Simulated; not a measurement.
**Run report: Ti$_{3}$Si, single-point calculation**

- system: Ti$_{3}$Si (I4/mmm, 4 atoms in the cell)
- method: DFT PBEsol, scalar-relativistic, plane waves, PAW, PAW set soft_1, spin-polarised

The structure derives from a Materials Project entry. Figures and captions count atoms from 1; the log counts them from 0 in places.

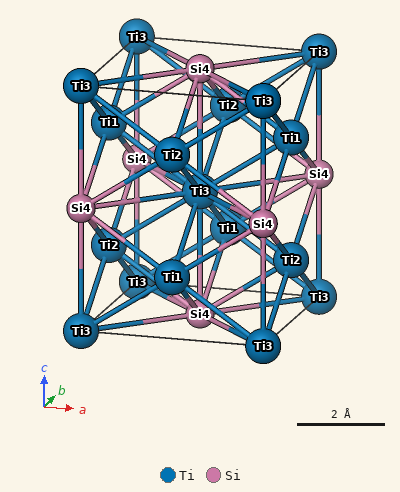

Fig. 1: The input geometry (ball-and-stick view of the cell 2 times as large as that of the calculation, set on its symmetry axes, seen slightly off an axis; atoms are numbered from 1 in the order of the input).

**The input**
```yaml
crystal:
  lattice:
    - [0.0, 3.1076141993, 2.9366954183]
    - [3.1076141993, 0.0, 2.9366954183]
    - [3.1076141993, 3.1076141993, 0.0]
  atoms:
    - { symbol: Ti, position: [0.75, 0.75, 0.75], spin: 0.19 }
    - { symbol: Ti, position: [0.25, 0.25, 0.25], spin: 0.19 }
    - { symbol: Ti, position: [0.0, 0.0, 0.0], spin: 0.79 }
    - { symbol: Si, position: [0.5, 0.5, 0.5] }
basis:
  ecutwfc: 520.0
kpoints:
  mp_grid: { grid: [12, 12, 12] }
hamiltonian:
  xc: pbesol
  pseudopotentials: { kind: paw, paw: { folder: soft_1 } }
scf:
  occupations: { method: gaussian, width: 0.15 }
output:
  forces: true
  stress: true
  eigenvalues: true
  populations: true
  write_density: true
  write_potential: true
  elf: true
  volumetric_format: npy
magnetization:
  spin_polarized: true
```

Hardware: 4 threads of Arm Neoverse N1, 98 GiB of memory available, shared host.

Command:
```bash
dft run input.yaml --threads 4 --pin off --max-ram 8192MiB --backend cpu --events-out ev --progress --plain --runs-dir out
```

**Output**
```
Warning: [file] the record states the generating functional pbe (its physics header spells it `PBE`), which answers neither for hamiltonian.xc's functional nor for the pbesol family's — results may be inconsistent (PPs are generated against a specific XC)
Warning: [file] the record states the generating functional pbe (its physics header spells it `PBE`), which answers neither for hamiltonian.xc's functional nor for the pbesol family's — results may be inconsistent (PPs are generated against a specific XC)
Engine: dft, aarch64-unknown-linux-gnu
Pseudopotentials: kind: paw
Pseudopotential: Ti, paw, valence charge 12, recommended cutoff 420 eV (normal), [file]
Pseudopotential: Si, paw, valence charge 4, recommended cutoff 420 eV (normal), [file]
Functional definition: PBEsol
  exchange = pbesol_x
  correlation = pbesol_c
Crystal: 4 atoms, lattice volume = 56.721 Å³
Basis set: ecut = 520 eV, 1511 PW (Γ), exchange–correlation on 64×64×72 points (8 copies of the dense FFT grid, shifted against one another)
Bands: 25, of which v1, the nominal top of the filled ones, is band 20 counted from 1 (19 counted from 0)
Symmetry: 16 space group operations
Space group: I4/mmm (ITA 139), of the structure as read, at distance tolerance 3.8e-5 Å
Magnetic group: BNS 139.531 (UNI 1191), of the structure as read, at distance tolerance 3.8e-5 Å
k-points: 163 of 1728
Non-local potential: Ti, projectors of the file, l = 0: 3, l = 1: 2, l = 2: 3, l = 3: 1
Non-local potential: Si, projectors of the file, l = 0: 2, l = 1: 2, l = 2: 1
PAW form: soft (Blöchl's): semilocal exchange-correlation on the pseudo side does not see the compensation charge
PAW frozen core: Ti, regenerated for the run's functional, and the local potential with it (the file was generated under x = pbe(κ = 0.804, μ = 0.2195149727645171), c = pbe(β = 0.06672455060314922))
PAW frozen core: Si, regenerated for the run's functional, and the local potential with it (the file was generated under x = pbe(κ = 0.804, μ = 0.2195149727645171), c = pbe(β = 0.06672455060314922))
PAW one-centre angular grid: Ti, 590 points (default); XC on 64 Gauss nodes
PAW one-centre angular grid: Si, 110 points (default); XC on 64 Gauss nodes
Initial density: superposition of atomic densities (chi_scale 0.1, normalization cell)
Starting moments: Σ|m| = 1.17 μB on 3 of 4 sites
Initial wavefunctions: pseudopotential atomic-orbital guess
Functional: x = pbesol(κ = 0.804, μ = 0.12345679012345678), c = pbesol(β = 0.046)
SCF iter   1: F=—  HF=-8044.274937 eV  |F-HF|=—  |Δ(HF+E_count)|=         —  Δρ=3.85e-2 (↑3.85e-2 ↓2.27e-2)  dr2=1.54e0  dr2_m=1.33e-1  M=0.452 μB ∫|m|=0.490 μB  β_m=0.30  ethr=3.10e-3  ⟨swp⟩=5.2  Hψ=30697  notcnv=0
Mixer restart at iter 1: flushing history
preconditioner: auto → Kerker (q_TF=auto, 2.574 Å⁻¹)  [metal: Δε(μ)=0.003 eV  Ē_g=4.770 eV  σ=0.150 eV  W_gap=0.01  n_scr=14 (ndim 8)  ℏωp=19.7 eV  f_vac=0.000  D(μ)=5.51/eV (n_scr^D=62)]
spin=Collinear: Kerker preconditioning applied to the charge; magnetization (m = ρ↑ − ρ↓) channel mixes plain (no charge-response kernel on spin).
SCF iter   2: F=—  HF=-8043.957113 eV  |F-HF|=—  |Δ(HF+E_count)|=   3.18e-1  Δρ=2.41e-2 (↑2.41e-2 ↓1.48e-2)  dr2=6.09e-1  dr2_m=5.43e-2  M=0.530 μB ∫|m|=0.559 μB  β_m=0.53  ethr=3.10e-3  ⟨swp⟩=2.0  Hψ=12220  notcnv=0
SCF iter   3: F=—  HF=-8044.484336 eV  |F-HF|=—  |Δ(HF+E_count)|=   5.27e-1  Δρ=5.07e-3 (↑5.07e-3 ↓4.30e-3)  dr2=5.35e-2  dr2_m=9.61e-4  M=0.661 μB ∫|m|=0.677 μB  β_m=0.77  ethr=1.52e-3  ⟨swp⟩=2.7  Hψ=14782  notcnv=0
SCF iter   4: F=—  HF=-8044.608608 eV  |F-HF|=—  |Δ(HF+E_count)|=   1.24e-1  Δρ=1.94e-3 (↑1.73e-3 ↓1.94e-3)  dr2=2.02e-3  dr2_m=1.28e-3  M=0.764 μB ∫|m|=0.777 μB  β_m=0.88  ethr=1.34e-4  ⟨swp⟩=2.0  Hψ=12598  notcnv=0
SCF iter   5: F=—  HF=-8044.608019 eV  |F-HF|=—  |Δ(HF+E_count)|=   5.88e-4  Δρ=1.35e-3 (↑1.14e-3 ↓1.35e-3)  dr2=8.19e-4  dr2_m=6.55e-4  M=0.824 μB ∫|m|=0.839 μB  β_m=0.94  ethr=5.05e-6  ⟨swp⟩=2.0  Hψ=15482  notcnv=0
SCF iter   6: F=—  HF=-8044.608455 eV  |F-HF|=—  |Δ(HF+E_count)|=   4.35e-4  Δρ=2.03e-3 (↑2.03e-3 ↓9.72e-4)  dr2=1.79e-3  dr2_m=9.56e-4  M=0.882 μB ∫|m|=0.900 μB  β_m=0.82  ethr=2.05e-6  ⟨swp⟩=2.0  Hψ=14409  notcnv=0
SCF iter   7: F=—  HF=-8044.608896 eV  |F-HF|=—  |Δ(HF+E_count)|=   4.41e-4  Δρ=1.01e-3 (↑1.01e-3 ↓6.69e-4)  dr2=4.35e-4  dr2_m=3.04e-4  M=0.925 μB ∫|m|=0.945 μB  β_m=0.91  ethr=2.05e-6  ⟨swp⟩=2.0  Hψ=12198  notcnv=0
SCF iter   8: F=—  HF=-8044.609129 eV  |F-HF|=—  |Δ(HF+E_count)|=   2.33e-4  Δρ=1.39e-4 (↑1.39e-4 ↓5.71e-5)  dr2=2.39e-5  dr2_m=2.02e-6  M=0.984 μB ∫|m|=1.009 μB  β_m=0.92  ethr=1.09e-6  ⟨swp⟩=3.0  Hψ=14969  notcnv=0
SCF iter   9: F=—  HF=-8044.609125 eV  |F-HF|=—  |Δ(HF+E_count)|=   4.39e-6  Δρ=6.44e-5 (↑2.80e-5 ↓6.44e-5)  dr2=3.18e-6  dr2_m=7.78e-7  M=0.983 μB ∫|m|=1.007 μB  β_m=0.96  ethr=5.97e-8  ⟨swp⟩=2.1  Hψ=11750  notcnv=0
SCF iter  10: F=—  HF=-8044.609128 eV  |F-HF|=—  |Δ(HF+E_count)|=   2.97e-6  Δρ=1.06e-5 (↑4.89e-6 ↓1.06e-5)  dr2=4.48e-8  dr2_m=2.50e-8  M=0.989 μB ∫|m|=1.013 μB  β_m=0.98  ethr=7.96e-9  ⟨swp⟩=2.2  Hψ=12256  notcnv=0
SCF iter  11: F=—  HF=-8044.609128 eV  |F-HF|=—  |Δ(HF+E_count)|=   1.02e-8  Δρ=3.25e-6 (↑3.25e-6 ↓1.72e-6)  dr2=1.57e-8  dr2_m=1.14e-9  M=0.988 μB ∫|m|=1.013 μB  β_m=0.99  ethr=1.12e-10  ⟨swp⟩=2.1  Hψ=14293  notcnv=0
SCF iter  12: F=-8044.609128 eV  HF=-8044.609128 eV  |F-HF|=2.18e-10  |Δ(HF+E_count)|=   2.90e-9  Δρ=5.06e-7 (↑5.06e-7 ↓2.82e-7)  dr2=2.76e-10  dr2_m=4.36e-11  M=0.988 μB ∫|m|=1.013 μB  ethr=3.92e-11  ⟨swp⟩=4.0  Hψ=36879  notcnv=0
SCF 1 converged in 12 iterations: F = -8044.609128 eV  dr2 = 2.76e-10
  greatest PAW one-centre occupation: 0.998 electrons in one spin orbital (limit 2), on the Ti atom at site 2 (counted from 0), in its partial waves of l = 0
```

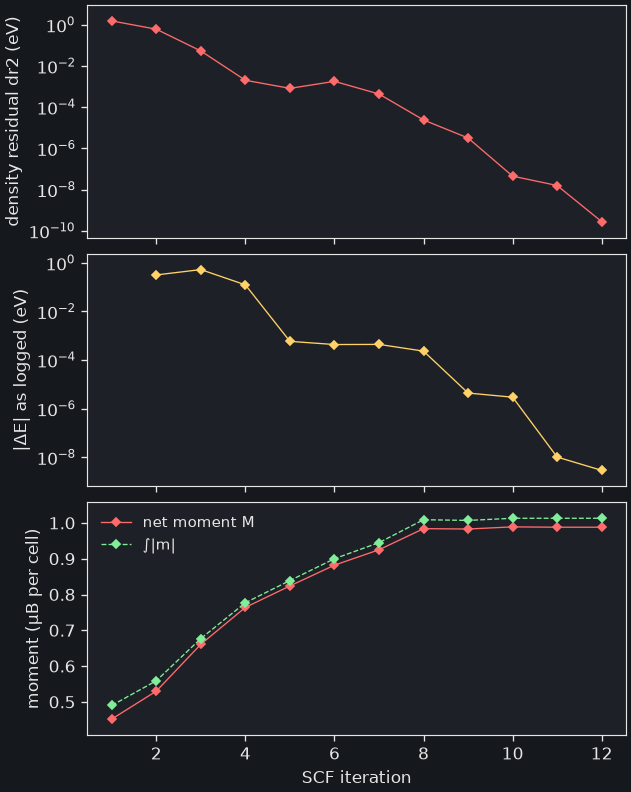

Fig. 2: Convergence of the self-consistent field: density residual dr2, size of the energy change and magnetic moment against the SCF iteration. The residual comes down, with one marked jump up, by a factor of about 2, at step 6. The net moment goes from 0.5 to 1.0 μB per cell.

```
SCF converged after 12 iterations
Magnetization: 0.9884 μB (20.4942 up, 19.5058 down)
Absolute magnetization: 1.0147 μB (∫|ρ↑−ρ↓|, with the PAW one-centre terms)
Spin contamination: 0.0208 ħ² per cell (⟨S²⟩ above its minimum at these occupations)
Per-site moments (μB) at R_I (Å): [(0.1172283786555894, 1.0901773323985362), (0.11722837865558937, 1.0901773323985364), (0.5117789117453619, 1.0901773323985362), (-0.009458678549295139, 1.0901773323985364)]
Free energy (F): -8044.609128 eV
Harris-Foulkes:  -8044.609128 eV  (|F-HF|=2.18e-10)
Internal energy: -8044.554086 eV  (E = F + TS)
E sigma→0 (E₀):  -8044.581607 eV
Entropy (-TS):   -0.055042 eV (-13.760 meV/atom)
Fermi energy:    14.945241 eV
--- Per-component energies (eV) ---
  E_band       = -364.026220
  E_kinetic    = 899.540069
  E_local      = -2644.662017  (includes V_loc(G=0)·N_el)
  E_nonlocal   = 212.442105
  E_hartree    = 1093.217878
  E_xc         = -407.085811
  E_vxc        = -490.053254  (∫ρ·V_xc dr)
  E_paw        = -3553.009188  (= ΣΔE_a)
  E_vpaw       = -527.729246  (= ΣTr[D̂ρ^β])
  E_aug_tail   = -0.000073  (compensation charges beyond the density's cutoff)
  E_ewald      = -3645.446763
  E_core_change = 0.449714  (= ΣΔE_core)
  E_smearing   = -0.055042  (= −TS)
  E_closure    = -0.000000  (closes the sum)
  Σ components = -8044.609128   (vs F -8044.609128, Δ=0.00e0)
--- Forces (eV/Å), atoms counted from 1 ---
  atom   1  Ti     0.00000000    -0.00000000    -0.00000000
  atom   2  Ti    -0.00000000    -0.00000000     0.00000000
  atom   3  Ti     0.00000000     0.00000000    -0.00000000
  atom   4  Si    -0.00000000     0.00000000    -0.00000000
  max |Σ_I F_I| component: 1.11e-16 eV/Å
--- Stress (GPa, compression-positive) ---
        7.927617       0.000000       0.000000
        0.000000       7.927617       0.000000
        0.000000       0.000000      10.623108
  P = ⅓ Tr σ = 8.8261 GPa (88.261 kbar)
--- Band table (eV; the first three rows and the last of 326) ---
  k-point 0 ↑: bands = ["-41.2366", "-41.0518", "-40.8333", "-17.7570", "-17.7570", "-17.6911", "-17.6689", "-17.6199", "-17.6199", "-17.1309", "-17.1192", "-17.1192", "5.1796", "11.8854", "11.8854", "12.0205", "12.4190", "12.6293", "14.6656", "14.6656", "14.7298", "17.2913", "17.4763", "17.4763", "17.6481"]
  k-point 1 ↑: bands = ["-41.2317", "-41.0532", "-40.8369", "-17.7844", "-17.7693", "-17.7054", "-17.6617", "-17.6105", "-17.5766", "-17.1374", "-17.1231", "-17.1164", "5.2604", "11.7715", "11.8060", "11.9336", "12.5903", "12.7875", "14.6044", "14.6466", "14.7064", "17.1034", "17.3244", "17.3483", "17.7976"]
  k-point 2 ↑: bands = ["-41.2177", "-41.0572", "-40.8473", "-17.8179", "-17.7969", "-17.7504", "-17.6203", "-17.5913", "-17.5188", "-17.1632", "-17.1225", "-17.1084", "5.4926", "11.4553", "11.7016", "11.8140", "12.9571", "13.1362", "14.4039", "14.6000", "14.6465", "16.7301", "17.0228", "17.0468", "17.9792"]
  k-point 162 ↓: bands = ["-40.9936", "-40.9916", "-40.4811", "-17.8078", "-17.8078", "-17.6433", "-17.3292", "-17.3292", "-17.2356", "-16.9534", "-16.7000", "-16.7000", "7.0123", "10.3797", "12.6369", "12.8577", "12.8577", "13.0757", "14.6900", "15.1552", "15.1552", "16.1591", "16.2415", "16.2415", "17.5495"]
--- Löwdin populations: 4 sites ---
  site symbol       q [e]    m [muB]
     0     Ti     11.6168     0.1324
     1     Ti     11.6168     0.1324
     2     Ti     11.8590     0.6813
     3     Si      4.5679    -0.0033
  spilling = 0.008486 (of n_electrons = 40.000000)
```

**File populations.tsv**
```
# site	symbol	l	j	q_up	q_dn
# orbitals = lowdin
# n_electrons = 40.000000
# spilling = 0.008486
0	Ti	0_3S	-	0.967408	0.966968
0	Ti	0_4S	-	0.284223	0.280330
0	Ti	1_3P	-	2.993482	2.990521
0	Ti	2_3D	-	1.629497	1.504398
1	Ti	0_3S	-	0.967408	0.966968
1	Ti	0_4S	-	0.284223	0.280330
1	Ti	1_3P	-	2.993482	2.990521
1	Ti	2_3D	-	1.629497	1.504398
2	Ti	0_3S	-	0.964695	0.964770
2	Ti	0_4S	-	0.379147	0.368485
2	Ti	1_3P	-	2.984609	2.983359
2	Ti	2_3D	-	1.941705	1.272241
3	Si	0_3S	-	0.637577	0.639004
3	Si	1_3P	-	1.644744	1.646588
```

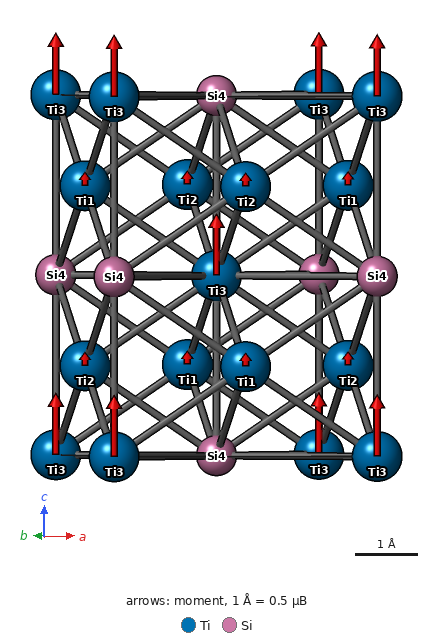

Fig. 3: Magnetic moments of the sites as red arrows (ball-and-stick view of the cell 2 times as large as that of the calculation, set on its symmetry axes, seen at an oblique angle; atoms are numbered from 1 in the order of the input); small moments hardly show. The run is collinear, so the axis drawn is arbitrary. Site moments: Ti3 (0.51 μB); Ti1, Ti2 (0.12 μB). They are counted near the atoms and needn't add up to the moment of the cell.

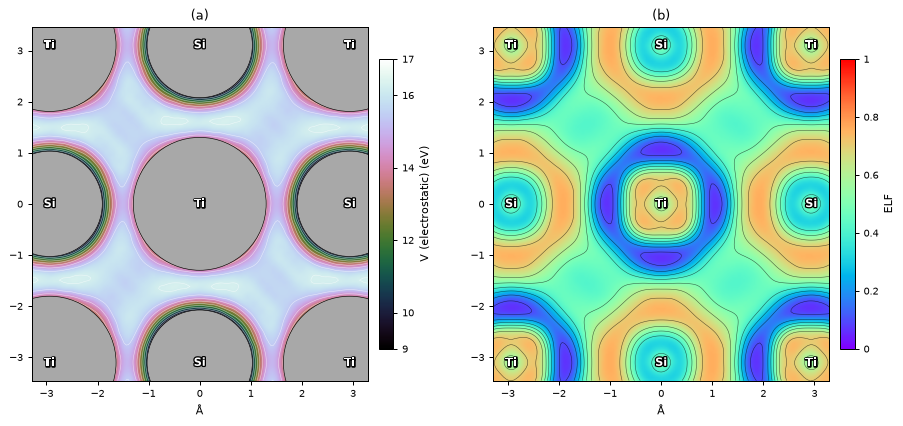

Fig. 4: (a) electrostatic potential (local pseudopotential plus Hartree) felt by an electron; (b) electron localisation function on the (11̄0) plane of the conventional cell. Grey discs, where drawn, cover atomic cores. Ti–Si (2.94 Å): the ELF is about 0.45 at the midpoint. The strong features right at Ti lie inside the PAW spheres (semicore, d or f shells) and say nothing about bonding. Outside the cores the potential energy rises away from the atoms and is highest about 1.6 Å from the nearest atoms; outside the discs it spans about 7 eV, and its zero is arbitrary. The fields are those of the smooth PAW valence density.

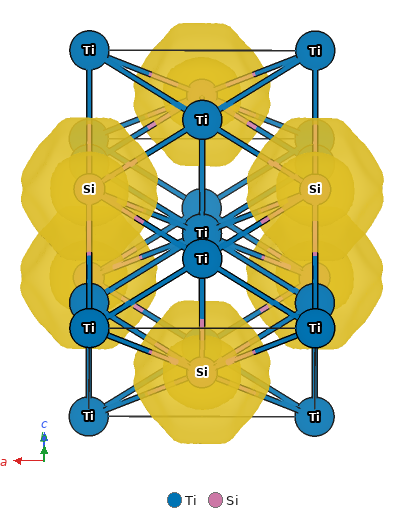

Fig. 5: Isosurface of the electron localisation function at 0.6 (yellow), seen at an oblique angle. Only the valence region is drawn (cores and ρ < 0.01 e/Å³ removed). Sticks mark near contacts. The outline is the cell set on symmetry axes. Along the contacts the grid gives the following. Ti–Ti (2.64 Å): the ELF is about 0.20 at the midpoint (no localised pair between them). Ti–Si (2.64 Å): the ELF is about 0.30 at the midpoint.

**Key numbers**

- outcome: converged
- space group (tolerance 0.01 Å): I4/mmm (139)
- electrons treated: 40
- free energy: −8044.6091 eV
- Fermi energy: 14.945 eV
- gap on the k-point mesh: none (metallic)
- net moment of the cell: 0.99 μB
- integrated absolute moment: 1.01 μB
- pressure: 8.83 GPa
- largest force (length of the vector): under 0.001 eV/Å
- wall time: 35 s (CPU time 2.2 min)
- peak memory: 0.76 GiB

**Notes**

The electronic state found may not be the lowest one. The program warns: the PAW datasets were made with another functional. The cell is under a pressure of 8.8 GPa at this level, so it is not at its equilibrium volume.
